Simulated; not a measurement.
Nudged elastic band, with input and output: SiH6OF2

SiH6OF2, computed with RKS PBE0-D4/def2-SVP.

Some settings of this run were made unusual or wrong on purpose.

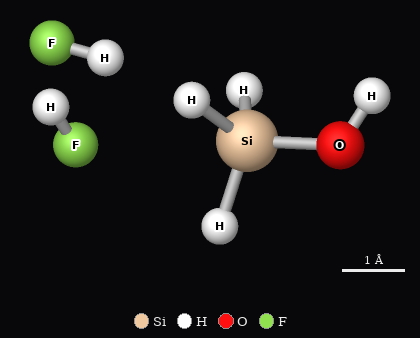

The input geometry (ball-and-stick view, seen at a tilt). Bond lengths as drawn: F–H 0.93 to 0.94 Å, H–O 0.96 Å, H–Si 1.47 to 1.51 Å and O–Si 1.64 Å.

The input:
```yaml
crystal:
  periodic: [false, false, false]
  atoms:
    - {symbol: Si, position_ang: [0.633201, 0.746784, -0.292661]}
    - {symbol: H, position_ang: [-0.846901, 0.476918, -0.179528]}
    - {symbol: H, position_ang: [1.253883, -0.445776, -0.914624]}
    - {symbol: H, position_ang: [1.157090, 1.064363, 1.046543]}
    - {symbol: O, position_ang: [0.842783, 2.093234, -1.211605]}
    - {symbol: H, position_ang: [-0.463984, -1.912116, 1.357211]}
    - {symbol: F, position_ang: [0.425730, -1.703226, 1.545434]}
    - {symbol: H, position_ang: [-1.712764, -0.768384, 0.214870]}
    - {symbol: F, position_ang: [-1.996205, -1.579247, 0.591692]}
    - {symbol: H, position_ang: [0.707170, 2.027448, -2.157334]}
basis:
  gaussian: {orbitals: def2-SVP}
hamiltonian: {xc: pbe0, dispersion: d4}
neb:
  images: 5
  climbing: true
  max_iterations: 30
  initial_path: idpp
  spring: 500.0
  final_atoms:
    - {symbol: Si, position_ang: [1.499659, 0.232372, 0.194113]}
    - {symbol: H, position_ang: [-2.367309, 0.728802, -1.557703]}
    - {symbol: H, position_ang: [1.838181, -0.577830, -0.995728]}
    - {symbol: H, position_ang: [2.615071, 1.047847, 0.703837]}
    - {symbol: O, position_ang: [0.236447, 1.219271, -0.036114]}
    - {symbol: H, position_ang: [-0.574788, -1.389469, 1.143299]}
    - {symbol: F, position_ang: [1.135604, -0.853247, 1.342328]}
    - {symbol: H, position_ang: [-2.410091, 0.127692, -1.113688]}
    - {symbol: F, position_ang: [-1.378442, -1.388185, 0.673986]}
    - {symbol: H, position_ang: [-0.594330, 0.852745, -0.354332]}
```

Run as:
```bash
dft run in.yaml --threads 4 --pin off --events-out ev --progress --plain --max-ram 9574MiB
```

Log:
```
Functional definition: PBE0
  name "PBE0"
  cite "Adamo & Barone, J. Chem. Phys. 110, 6158 (1999) doi:10.1063/1.478522"
  cite "Perdew, Burke & Ernzerhof, Phys. Rev. Lett. 77, 3865 (1996) doi:10.1103/PhysRevLett.77.3865"
  parent pbe
  parameter a = 0.25
  parameter kappa = 0.804
  parameter beta = 0.06672455060314922
  exchange = (1 - a)*pbe_x(kappa = kappa, mu = beta*pi^2/3) + a*exact_x
  correlation = pbe_c(beta = beta)
924 factors; integrals over basis functions are off by at most 5.4e-4 eV
mean field evaluation 1: about -15432.4942 eV, gradient 5.7e1 eV
mean field evaluation 2: about -15425.9130 eV, gradient 8.3e1 eV
mean field evaluation 4: about -15437.6640 eV, gradient 2.8e0 eV
mean field evaluation 8: about -15437.6877 eV, gradient 6.5e-2 eV
mean field -15437.68766424 eV, -567.3245576201 hartree, gradient 1.5e-5 eV, S^2 0.000000; 0 other end points of the search recorded, 0 dependent functions left out
the calculation of the forces begins
reference -15437.68768670 eV, -567.3245584455 hartree; 23, 23 occupied and 67, 67 virtual orbitals, 924 factors
924 factors; integrals over basis functions are off by at most 1.1e-3 eV
mean field evaluation 16: about -15433.8698 eV, gradient 5.6e1 eV
mean field -15438.85178081 eV, -567.3673381151 hartree, gradient 2.1e-5 eV, S^2 0.000000; 0 other end points of the search recorded, 0 dependent functions left out
[... from here on the field's lines of each further geometry are left out, up to the last ...]
WARN: NEB end point (image 0): max|allowed force component| = 4.850e-1 eV/Å (the criterion of neb.relax_end_points is 1.000e-2). That is over neb.f_tol: it is no minimum, so the barrier can be far off. Relax it first
WARN: NEB end point (image 6): max|allowed force component| = 6.738e-1 eV/Å (the criterion of neb.relax_end_points is 1.000e-2). That is over neb.f_tol: it is no minimum, so the barrier can be far off. Relax it first
NEB iter   1: max|band force component| = 3.922e0 eV/Å  barrier→ = 4.6083 eV  barrier← = 5.7826 eV  Δτ_max = 0.2000 Å  (175 SCF iters)
NEB iter   2: max|band force component| = 2.747e0 eV/Å  barrier→ = 3.0030 eV  barrier← = 4.1772 eV  Δτ_max = 0.1024 Å  (153 SCF iters)
NEB iter   3: max|band force component| = 2.368e0 eV/Å  barrier→ = 2.4467 eV  barrier← = 3.6209 eV  Δτ_max = 0.0503 Å  (142 SCF iters)
NEB iter   4: max|band force component| = 2.434e0 eV/Å  barrier→ = 2.2368 eV  barrier← = 3.4110 eV  Δτ_max = 0.1008 Å  (138 SCF iters)
NEB iter   5: max|band force component| = 2.096e0 eV/Å  barrier→ = 1.7418 eV  barrier← = 2.9160 eV  Δτ_max = 0.1009 Å  (133 SCF iters)
NEB iter   6: max|band force component| = 1.650e0 eV/Å  barrier→ = 1.2916 eV  barrier← = 2.4659 eV  Δτ_max = 0.2000 Å  (134 SCF iters)
NEB iter   7: max|band force component| = 2.413e0 eV/Å  barrier→ = 0.7104 eV  barrier← = 1.8846 eV  Δτ_max = 0.1000 Å  (143 SCF iters)
NEB iter   8: max|band force component| = 6.681e-1 eV/Å  barrier→ = 0.3632 eV  barrier← = 1.5375 eV  Δτ_max = 0.2000 Å  (139 SCF iters)
NEB iter   9: max|band force component| = 6.905e-1 eV/Å  barrier→ = 0.2182 eV  barrier← = 1.3924 eV  CI = image 2  Δτ_max = 0.2000 Å  (139 SCF iters)
NEB iter  10: max|band force component| = 7.082e-1 eV/Å  barrier→ = 0.7584 eV  barrier← = 1.9326 eV  CI = image 2  Δτ_max = 0.2000 Å  (141 SCF iters)
NEB iter  11: max|band force component| = 4.519e-1 eV/Å  barrier→ = 0.8621 eV  barrier← = 2.0363 eV  CI = image 2  Δτ_max = 0.1802 Å  (135 SCF iters)
NEB iter  12: max|band force component| = 1.183e0 eV/Å  barrier→ = 0.9804 eV  barrier← = 2.1546 eV  CI = image 2  Δτ_max = 0.0820 Å  (135 SCF iters)
NEB iter  13: max|band force component| = 7.580e-1 eV/Å  barrier→ = 0.8788 eV  barrier← = 2.0531 eV  CI = image 2  Δτ_max = 0.0524 Å  (133 SCF iters)
NEB iter  14: max|band force component| = 2.955e-1 eV/Å  barrier→ = 0.8707 eV  barrier← = 2.0449 eV  CI = image 2  Δτ_max = 0.0578 Å  (133 SCF iters)
NEB iter  15: max|band force component| = 1.971e-1 eV/Å  barrier→ = 0.8744 eV  barrier← = 2.0486 eV  CI = image 2  Δτ_max = 0.0459 Å  (133 SCF iters)
NEB iter  16: max|band force component| = 1.411e-1 eV/Å  barrier→ = 0.8719 eV  barrier← = 2.0462 eV  CI = image 2  Δτ_max = 0.0364 Å  (129 SCF iters)
NEB iter  17: max|band force component| = 8.480e-2 eV/Å  barrier→ = 0.8716 eV  barrier← = 2.0459 eV  CI = image 2  Δτ_max = 0.0328 Å  (132 SCF iters)
the calculation of the forces begins
reference -15436.88322755 eV, -567.2949951174 hartree; 23, 23 occupied and 67, 67 virtual orbitals, 928 factors
these checks for a lower state are left out or cut short: stability, starts, cluster_reference, orbital_swaps, neighbouring_geometries, increment
927 factors; integrals over basis functions are off by at most 9.4e-4 eV
mean field -15437.78671081 eV, -567.3281975147 hartree, gradient 2.7e-6 eV, S^2 0.000000; 0 other end points of the search recorded, 0 dependent functions left out
the calculation of the forces begins
reference -15437.78673342 eV, -567.3281983456 hartree; 23, 23 occupied and 67, 67 virtual orbitals, 927 factors
NEB iter  18: max|band force component| = 3.866e-2 eV/Å  barrier→ = 0.8716 eV  barrier← = 2.0459 eV  CI = image 2  CI's point: of a kind that is not told: the force calls were inconclusive, a negative curvature could not be distinguished from the path's own, the only one lies far off the path, or fixed occupations may fill a level only in part  Δτ_max = 0.0000 Å  (916 SCF iters)
```

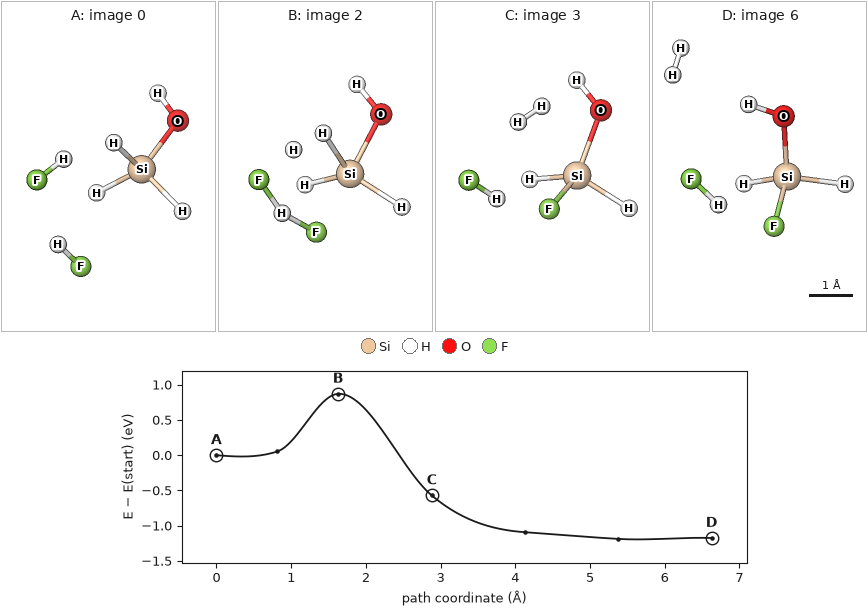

Images of the last band (counted from 0; ball-and-stick, seen at a tilt) above the energy along the path; the line is a cubic interpolation that uses the forces. The highest image is number 2, 0.872 eV above the start and 2.046 eV above the end (the climbing image); the end lies 1.174 eV below the start. The path is 6.63 Å long. The band converged in 18 iterations. The end points carry forces over 0.1 eV/Å, so they aren't fully relaxed minima and the barriers are approximate.

```
Total energy: -15436.91448402 eV, -567.2961437712 hartree
Atom 0 at     0.733103     0.358236     0.053039 Å, force    -0.020232     0.001594    -0.008636 eV/Å
Atom 1 at    -0.935392     0.400737    -0.217243 Å, force     0.006218    -0.003451     0.007122 eV/Å
Atom 2 at     1.337529    -0.639258    -0.868349 Å, force    -0.000823    -0.005393    -0.000678 eV/Å
Atom 3 at     1.335850     0.882957     1.294909 Å, force     0.003468    -0.001182     0.003792 eV/Å
Atom 4 at     0.752581     1.802957    -0.806742 Å, force     0.004268     0.012180    -0.006588 eV/Å
Atom 5 at    -0.801631    -1.526240     0.841759 Å, force     0.059108    -0.001646     0.029490 eV/Å
Atom 6 at     0.248354    -1.126485     1.154728 Å, force    -0.026571    -0.006770    -0.001479 eV/Å
Atom 7 at    -1.380492    -0.409727    -0.045581 Å, force     0.004649    -0.006475     0.003169 eV/Å
Atom 8 at    -1.778964    -1.508588     0.324910 Å, force    -0.028671     0.014858    -0.029239 eV/Å
Atom 9 at     0.489065     1.765408    -1.731433 Å, force    -0.001413    -0.003715     0.003047 eV/Å
Dipole moment:    -0.084637     0.005940    -0.302706 e Å
```

The last band as extended XYZ (Å, eV, eV/Å):
```
10
Properties=species:S:1:pos:R:3:forces:R:3 image=0 energy=-15437.78611
Si    0.6332    0.7468   -0.2927   -0.0725  -0.3379   0.2564
H    -0.8469    0.4769   -0.1795   -0.1126  -0.0710   0.0550
H     1.2539   -0.4458   -0.9146    0.0572  -0.1457  -0.0457
H     1.1571    1.0644    1.0465    0.0306  -0.0014   0.1349
O     0.8428    2.0932   -1.2116    0.1153   0.4850  -0.1855
H    -0.4640   -1.9121    1.3572   -0.0899   0.0416  -0.0507
F     0.4257   -1.7032    1.5454   -0.0115   0.0542  -0.0524
H    -1.7128   -0.7684    0.2149   -0.0074  -0.0371   0.0210
F    -1.9962   -1.5792    0.5917    0.1153   0.0149   0.0253
H     0.7072    2.0274   -2.1573   -0.0244  -0.0026  -0.1583
10
Properties=species:S:1:pos:R:3:forces:R:3 image=1 energy=-15437.73224
Si    0.6902    0.5965   -0.1319   -0.0104   0.1240  -0.0743
H    -0.8208    0.4582   -0.0274    0.0660   0.0411   0.0882
H     1.2479   -0.5856   -0.8468   -0.0407   0.0176   0.0313
H     1.3066    0.9269    1.1697   -0.0279  -0.0099  -0.0227
O     0.8573    1.9694   -1.0571    0.0885   0.0806  -0.1012
H    -0.5541   -1.6727    1.1053    0.0929  -0.0785   0.1049
F     0.3031   -1.3859    1.3826   -0.0117  -0.1498   0.1144
H    -1.5922   -0.6807    0.0300   -0.1199  -0.1338   0.0044
F    -1.9006   -1.5373    0.3069   -0.0845   0.0133  -0.0723
H     0.4624    1.9113   -1.9313    0.0478   0.0954  -0.0727
10
Properties=species:S:1:pos:R:3:forces:R:3 image=2 energy=-15436.91446
Si    0.7331    0.3582    0.0530   -0.0202   0.0016  -0.0086
H    -0.9354    0.4007   -0.2172    0.0062  -0.0035   0.0071
H     1.3375   -0.6393   -0.8683   -0.0008  -0.0054  -0.0007
H     1.3358    0.8830    1.2949    0.0035  -0.0012   0.0038
O     0.7526    1.8030   -0.8067    0.0043   0.0122  -0.0066
H    -0.8016   -1.5262    0.8418    0.0591  -0.0016   0.0295
F     0.2484   -1.1265    1.1547   -0.0266  -0.0068  -0.0015
H    -1.3805   -0.4097   -0.0456    0.0046  -0.0065   0.0032
F    -1.7790   -1.5086    0.3249   -0.0287   0.0149  -0.0292
H     0.4891    1.7654   -1.7314   -0.0014  -0.0037   0.0030
10
Properties=species:S:1:pos:R:3:forces:R:3 image=3 energy=-15438.35617
Si    1.1239    0.3056    0.2204    0.3217  -0.0321   0.0961
H    -1.3023    0.5487   -0.4962   -0.3150   0.1129  -0.1955
H     1.6832   -0.6438   -0.7695    0.2590   0.0116   0.0368
H     1.8497    0.8564    1.3691    0.4583   0.0115   0.0032
O     0.6716    1.6720   -0.5905   -0.1321  -0.0908   0.1377
H    -1.1172   -1.6105    0.7330   -0.1819  -0.0700  -0.0399
F     0.1446   -0.7237    1.0809   -0.0301   0.3413  -0.0485
H    -1.6125   -0.1282   -0.3440   -0.1856   0.1964  -0.1876
F    -1.9071   -1.9074    0.3279   -0.0830  -0.3634   0.0761
H     0.4661    1.6309   -1.5311   -0.1112  -0.1174   0.1216
10
Properties=species:S:1:pos:R:3:forces:R:3 image=4 energy=-15438.87847
Si    1.3281    0.2664    0.3985   -0.0010  -0.0121   0.0215
H    -1.8129    0.6762   -1.0542   -0.0485  -0.0065  -0.0249
H     1.8307   -0.7351   -0.5763    0.0060  -0.0091   0.0129
H     2.2966    0.6804    1.4329    0.0350  -0.0076  -0.0047
O     0.7814    1.6330   -0.3248    0.0155  -0.0007  -0.0006
H    -1.1442   -1.5343    0.6864    0.0093   0.0111   0.0084
F     0.1126   -0.4985    1.2064    0.0091   0.0197   0.0037
H    -1.8853   -0.0432   -0.8126   -0.0207   0.0249  -0.0303
F    -1.7658   -1.9993    0.1725    0.0201  -0.0081  -0.0101
H     0.2587    1.5543   -1.1288   -0.0248  -0.0115   0.0240
10
Properties=species:S:1:pos:R:3:forces:R:3 image=5 energy=-15438.97347
Si    1.3318    0.1454    0.5441   -0.0060   0.0138   0.0040
H    -1.9217    0.8878   -1.5727   -0.0147   0.0148  -0.0224
H     1.8135   -0.8335   -0.4623   -0.0050  -0.0134   0.0083
H     2.3875    0.6768    1.4306    0.0086   0.0038  -0.0087
O     0.5406    1.4225   -0.1078   -0.0034  -0.0487   0.0010
H    -0.9817   -1.4408    0.6695    0.0147   0.0081   0.0069
F     0.3007   -0.7080    1.5124    0.0124  -0.0086   0.0229
H    -1.8350    0.2420   -1.1745   -0.0039   0.0161  -0.0162
F    -1.4627   -1.6382   -0.1055    0.0281   0.0232  -0.0119
H    -0.1730    1.2461   -0.7338   -0.0308  -0.0091   0.0160
10
Properties=species:S:1:pos:R:3:forces:R:3 image=6 energy=-15438.96035
Si    1.3964    0.0856    0.6192    0.6738   0.1912  -0.2976
H    -1.7989    1.0780   -2.0405    0.1341   0.4098  -0.2109
H     2.0099   -0.6250   -0.5233    0.0739  -0.0674  -0.1018
H     2.3668    0.7493    1.5062    0.0941   0.0462   0.0628
O     0.3004    1.1927    0.1765   -0.3538   0.4762  -0.0938
H    -0.9419   -1.4456    0.7689    0.0280   0.0030   0.0495
F     0.6711   -1.0768    1.4865   -0.4880  -0.6594   0.4611
H    -1.9949    0.4406   -1.7004   -0.1036  -0.4348   0.2547
F    -1.5820   -1.3297    0.1034    0.1084   0.0946  -0.0403
H    -0.4269    0.9309   -0.3964   -0.1668  -0.0594  -0.0837
```

Outcome:

| quantity | value |
| --- | --- |
| outcome | converged |
| highest image above the start | 0.872 eV |
| highest image above the end | 2.046 eV |
| dipole moment (one image of the band) | 1.51 D |
| hardware | 4 threads of Arm Neoverse V1, 23 GiB of memory available, shared host |
| wall time | 1.8 min (CPU time 6.5 min) |
| peak memory | 0.5 GiB |

Diagnosis:

A setting was made wrong on purpose: stiff springs. The run converged all the same; its numbers are those of the faulty input and shouldn't be used.
